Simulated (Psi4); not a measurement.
**A workflow on CHP (SMILES C#P)**

Wanted: a geometry optimisation (PBE/6-31G), then vibrational wavenumbers, then a single-point energy (CCSD(T)/cc-pVTZ) of CHP. Input form: a Python script.

The results are computed with Psi4 1.11.

**Measured values to compare with.**

NIST CCCBDB quotes, for the gas: dipole moment 0.39 D.

How close the calculation comes is told below.

### 1 The system as given

CHP: 3 atoms, total charge 0, spin state singlet. As SMILES, `C#P`. Geometry: relaxed at GFN2-xTB. The run starts from this shape.

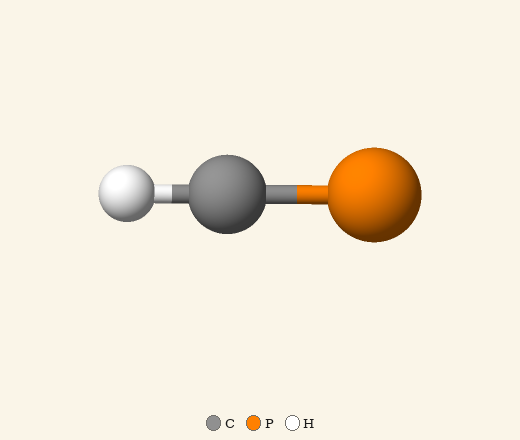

The structure, seen from a chosen angle (carbon grey, phosphorus orange, hydrogen white).

### 2 A geometry optimisation at PBE/6-31G (density fitting) (run 1)

job.py

```python
import psi4

psi4.set_memory(1600000000)
psi4.set_num_threads(1)
psi4.set_output_file('chp.out', False)

m = psi4.geometry("""
0 1
C     -0.137100     0.059840    -0.066440
P      1.149220    -0.512680     0.574210
H     -1.012120     0.452840    -0.507770
symmetry c1
""")

psi4.set_options({
    'basis': '6-31G',
    'geom_maxiter': 60,
})

e = psi4.optimize("pbe", molecule=m)
print(f'pbe energy: {e:.10f} Eh')
print(m.to_string(dtype='xyz', units='Angstrom'))
```

On the command line:

```bash
python job.py
```

chp.out:

```text
[...]
  Running in c1 symmetry.
[...]
  Nuclear repulsion =   36.845191637469398
[...]
  Multiplicity = 1
[...]
  Nalpha       = 11
  Nbeta        = 11
[...]
    Number of basis functions: 24
[...]
   @DF-RKS iter   1:  -379.44549728599515   -2.96877e-02   3.05083e-02 DIIS/ADIIS
[...]
   @DF-RKS iter   7:  -379.73576920003433   -4.54747e-13   2.37215e-09 DIIS
[...]
  @DF-RKS Final Energy:  -379.73576920003433
   => Energetics <=
    Nuclear Repulsion Energy =             35.9458394112303026
    One-Electron Energy =                -594.5436986333170353
    Two-Electron Energy =                 207.5697415675105333
    DFT Exchange-Correlation Energy =     -28.7076515454580843
    Empirical Dispersion Energy =           0.0000000000000000
    VV10 Nonlocal Energy =                  0.0000000000000000
    Total Energy =                       -379.7357692000343263
[...]
  -Total Gradient:
     Atom            X                  Y                   Z
    ------   -----------------  -----------------  -----------------
       1       -0.000204338553    -0.000142239008     0.000000000000
       2        0.000188891950     0.000218525429     0.000000000000
       3        0.000007358320    -0.000088964462    -0.000000000000
[...]
    Final optimized geometry and variables:
    Molecular point group: c1
    Full point group: Cs
    Geometry (in Angstrom), charge = 0, multiplicity = 1:
    C            0.599828125565     0.912283285258    -0.000000000000
    P           -0.271313730665    -0.412515237256     0.000000000000
    H            1.196308263042     1.815542676453    -0.000000000000
[...]
```

The script printed:

```text
Optimizer: Optimization complete!
pbe energy: -379.7357692000 Eh
3
0 1 CHP
C                     0.599828125565     0.912283285258     0.000000000000
P                    -0.271313730665    -0.412515237256     0.000000000000
H                     1.196308263042     1.815542676453     0.000000000000
```

Run time: 8.4 s. Hardware: 1 thread of Intel Xeon Platinum 8375C at 2.90GHz (Ice Lake), shared host; peak memory 0.26 GiB.

Step by step:

```tsv
step	energy from the first frame kept (eV)	largest force (eV/Å)
0	0.0000	2.1840
1	-0.0540	0.1828
2	-0.0543	0.0149
```

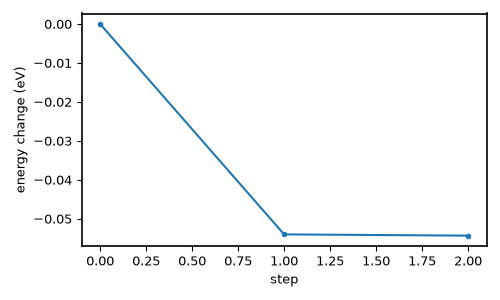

Energy along the run.

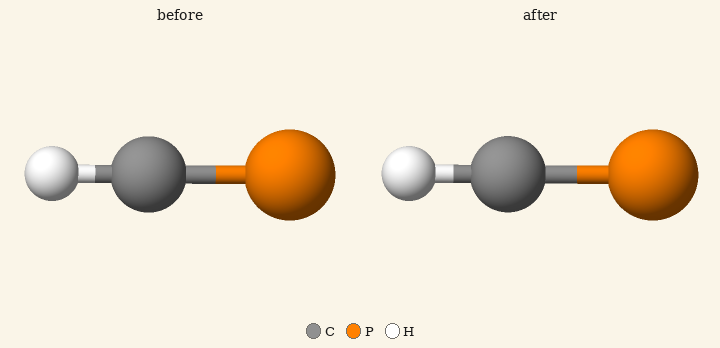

Before and after, at one scale.

After the run. Bond lengths: C1–P2 1.586 Å, C1–H3 1.082 Å. Angles: P2–C1–H3 179.9°.

### 3 Vibrational wavenumbers at PBE/6-31G (density fitting) (run 2)

run.py

```python
import psi4

psi4.set_memory('1600 MB')
psi4.set_num_threads(1)
psi4.set_output_file('chp.out', False)

mol = psi4.geometry("""
0 1
C      0.00000000     0.00000000    -0.31691841
P      0.00000000     0.00000000     2.67934252
H      0.00000000     0.00000000    -2.36242411
units bohr
symmetry c1
""")

psi4.set_options({
    'reference': 'rks',
    't': 298.15,
    'rotational_symmetry_number': 1,
})

e_tot = psi4.frequencies("pbe/6-31G")
print(f'total energy {e_tot:.8f} hartree = {e_tot * 27.211386:.5f} eV')
for k in ('ZPVE', 'ENTHALPY', 'GIBBS FREE ENERGY'):
    print(f'{k}: {psi4.variable(k):.8f} Eh')
```

On the command line:

```bash
python run.py
```

chp.out:

```text
[...]
  Running in c1 symmetry.
[...]
  Nuclear repulsion =   35.945844958079306
[...]
  Multiplicity = 1
[...]
  Nalpha       = 11
  Nbeta        = 11
[...]
    Number of basis functions: 24
[...]
   @DF-RKS iter   1:  -379.46903048438315   -9.65417e-02   2.93176e-02 DIIS/ADIIS
[...]
   @DF-RKS iter  11:  -379.73576515101860    3.97904e-13   1.16564e-09 DIIS
[...]
  @DF-RKS Final Energy:  -379.73576515101860
   => Energetics <=
    Nuclear Repulsion Energy =             35.9342508777068019
    One-Electron Energy =                -594.5219376281148698
    Two-Electron Energy =                 207.5586051291848548
    DFT Exchange-Correlation Energy =     -28.7066835297954412
    Empirical Dispersion Energy =           0.0000000000000000
    VV10 Nonlocal Energy =                  0.0000000000000000
    Total Energy =                       -379.7357651510185974
[...]
  -Total Gradient:
     Atom            X                  Y                   Z
    ------   -----------------  -----------------  -----------------
       1       -0.000000000000     0.000000000000     0.002065627667
       2        0.000000000000    -0.000000000000    -0.000269475975
       3        0.000000000000    -0.000000000000    -0.001781119201
[...]
  ==> Harmonic Vibrational Analysis <==
[...]
  Freq [cm^-1]                 673.0448            673.0449           1227.9197
[...]
  IR activ [km/mol]            93.4920             93.4920              0.1633
[...]
  Freq [cm^-1]                3317.8527
[...]
  IR activ [km/mol]            11.2759
[...]
  Total E_0, Enthalpy at 0 [K]                                                         -379.72234666 [Eh]
[...]
  Total H, Enthalpy at  298.15 [K]                                                     -379.71877909 [Eh]
[...]
  Total G, Gibbs energy at  298.15 [K]                                                 -379.74323898 [Eh]
[...]
```

Standard output:

```text
total energy -379.73576931 hartree = -10333.13660 eV
ZPVE: 0.01342265 Eh
ENTHALPY: -379.71877909 Eh
GIBBS FREE ENERGY: -379.74323898 Eh
```

It took 34 s on 1 thread of Intel Xeon Platinum 8375C at 2.90GHz (Ice Lake), shared host; peak memory 0.25 GiB.

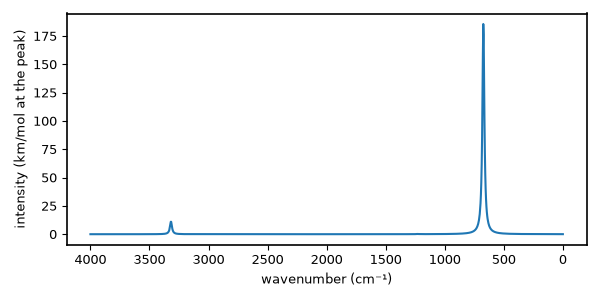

Harmonic infrared spectrum, unscaled, lines broadened by 10 cm⁻¹.

### 4 The energy at CCSD(T)/cc-pVTZ (run 3)

chp.sdf

```

     RDKit          3D

  3  2  0  0  0  0  0  0  0  0999 V2000
   -0.1585    0.0703   -0.0785 C   0  0  0  0  0  0  0  0  0  0  0  0
    1.1590   -0.5173    0.5796 P   0  0  0  0  0  0  0  0  0  0  0  0
   -1.0567    0.4723   -0.5293 H   0  0  0  0  0  0  0  0  0  0  0  0
  2  1  3  0
  3  1  1  0
M  END
$$$$
```

run.py

```python
import psi4
from rdkit import Chem

psi4.set_memory('1600 MB')
psi4.set_num_threads(1)
psi4.set_output_file('chp.out', False)

rd = Chem.SDMolSupplier('chp.sdf', removeHs=False, sanitize=False)[0]
xyz = rd.GetConformer().GetPositions()
atoms = '\n'.join(f'{a.GetSymbol()} {x:.4f} {y:.4f} {z:.4f}' for a, (x, y, z) in zip(rd.GetAtoms(), xyz))
m = psi4.geometry('0 1\n' + atoms + '\nsymmetry c1')

psi4.set_options({
    'basis': 'cc-pVTZ',
    'scf_type': 'pk',
    'freeze_core': True,
})

energy_value, wavefunction = psi4.energy('ccsd(t)', return_wfn=True)
print(f'ccsd(t) energy: {energy_value:.10f} Eh')
```

On the command line:

```bash
python run.py
```

chp.out:

```text
[...]
  Running in c1 symmetry.
[...]
  Nuclear repulsion =   35.944735567374522
[...]
  Multiplicity = 1
[...]
  Nalpha       = 11
  Nbeta        = 11
[...]
    Number of basis functions: 78
[...]
   @RHF iter   1:  -379.10137230936016   -7.61404e-01   3.49027e-03 ADIIS/DIIS
[...]
   @RHF iter  10:  -379.14492527120933   -8.24230e-12   5.58892e-09 DIIS
[...]
  @RHF Final Energy:  -379.14492527120933
   => Energetics <=
    Nuclear Repulsion Energy =             35.9447355673745221
    One-Electron Energy =                -594.4627953594000473
    Two-Electron Energy =                 179.3731345208161656
    Total Energy =                       -379.1449252712093312
[...]
 Multipole Moments:
 ------------------------------------------------------------------------------------
     Multipole            Electronic (a.u.)      Nuclear  (a.u.)        Total (a.u.)
 ------------------------------------------------------------------------------------
 L = 1.  Multiply by 2.5417464519 to convert [e a0] to [Debye]
 Dipole X            :         -1.2741058            1.3733783            0.0992725
 Dipole Y            :         -1.9315613            2.0801057            0.1485444
 Dipole Z            :          0.0000000            0.0000000            0.0000000
 Magnitude           :                                                    0.1786630
[...]
      * MP2 total energy                      = -379.451210459581318
[...]
      * CCSD total energy                     = -379.461765208690679
[...]
      * CCSD(T) total energy                  = -379.482916522122082
```

The script printed:

```text
ccsd(t) energy: -379.4829165221 Eh
```

It took 17 s on 1 thread of Intel Xeon Platinum 8375C at 2.90GHz (Ice Lake), shared host; peak memory 0.53 GiB.

### 5 What came out

```
                                                                   quantity             value
                                  run 1, PBE/6-31G: total energy at the end     -379.73577 Eh
                                            run 1, PBE/6-31G: dipole moment            0.96 D
                                              run 1, PBE/6-31G: HOMO energy          -7.01 eV
                                              run 1, PBE/6-31G: LUMO energy          -2.18 eV
                                            run 1, PBE/6-31G: HOMO–LUMO gap           4.84 eV
                               run 2, PBE/6-31G: lowest harmonic wavenumber          673 cm⁻¹
                              run 2, PBE/6-31G: highest harmonic wavenumber         3318 cm⁻¹
                                        run 2, PBE/6-31G: zero-point energy       35.2 kJ/mol
run 2, PBE/6-31G: ideal-gas entropy at 298.15 K (symmetry number 1 as used)  51.5 cal/(mol K)
                                       run 3, CCSD(T)/cc-pVTZ: total energy     -379.48292 Eh
                run 3, CCSD(T)/cc-pVTZ: HOMO energy (Hartree–Fock orbitals)         -10.19 eV
                run 3, CCSD(T)/cc-pVTZ: LUMO energy (Hartree–Fock orbitals)           1.96 eV
              run 3, CCSD(T)/cc-pVTZ: HOMO–LUMO gap (Hartree–Fock orbitals)          12.15 eV
        run 3, CCSD(T)/cc-pVTZ: correlation energy (6 core orbitals frozen)        -338.0 mEh
                                     run 3, CCSD(T)/cc-pVTZ: (T) correction        -21.15 mEh
                                      run 3, CCSD(T)/cc-pVTZ: T1 diagnostic             0.018
```

**Reading.** The optimisation (run 1, PBE/6-31G) took 3 steps and changed the energy by -0.054 eV. All 4 modes (run 2, PBE/6-31G) are real, so the shape is a minimum at this level. At PBE/6-31G: Experiment gives 0.39 D for the dipole moment (NIST CCCBDB), so the computed value is 0.57 D (146 %) too high. The triples (run 3, CCSD(T)/cc-pVTZ) make up 6.3 % of the correlation energy.
